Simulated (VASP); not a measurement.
# Neighbours in SrTiO₃, shell by shell

SrTiO₃ (space group I4/mcm, No. 140), with a = 5.563 Å and c = 7.896 Å. This is the relaxed structure, by PBE in VASP.

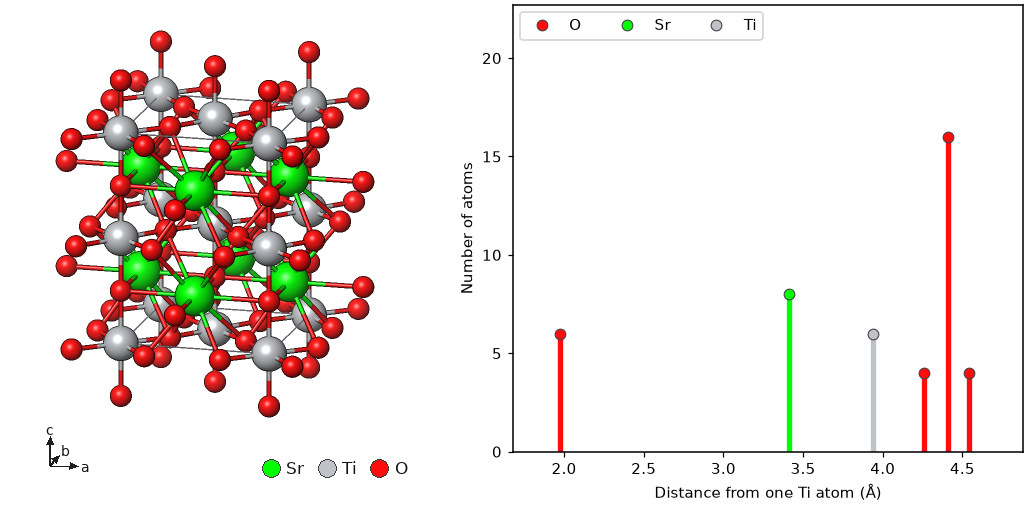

Counting outward from one Ti, the atoms come in shells: 6 O at 1.97 Å, 8 Sr at 3.41 Å, 6 Ti at 3.94 Å and 4 O at 4.26 Å. A pair distribution function has its peaks at these distances, each broadened by the atoms' motion. The nearest other Ti atoms lie 3.94 Å away, 2.00 times as far as the first shell.

| distance (Å) | element | atoms |
| --- | --- | --- |
| 1.973 | O | 6 |
| 3.411 | Sr | 8 |
| 3.938 | Ti | 6 |
| 4.257 | O | 4 |
| 4.407 | O | 16 |
| 4.540 | O | 4 |

The relaxed cell's volume is 3.2 % larger than the measured one.

Run time: 4 min on 8 MPI ranks of Intel Xeon 6975P-C (Granite Rapids), shared host (VASP, cell relaxation, PBE, SrTiO3, 10 atoms, k-mesh 6×6×6, cutoff 520 eV).
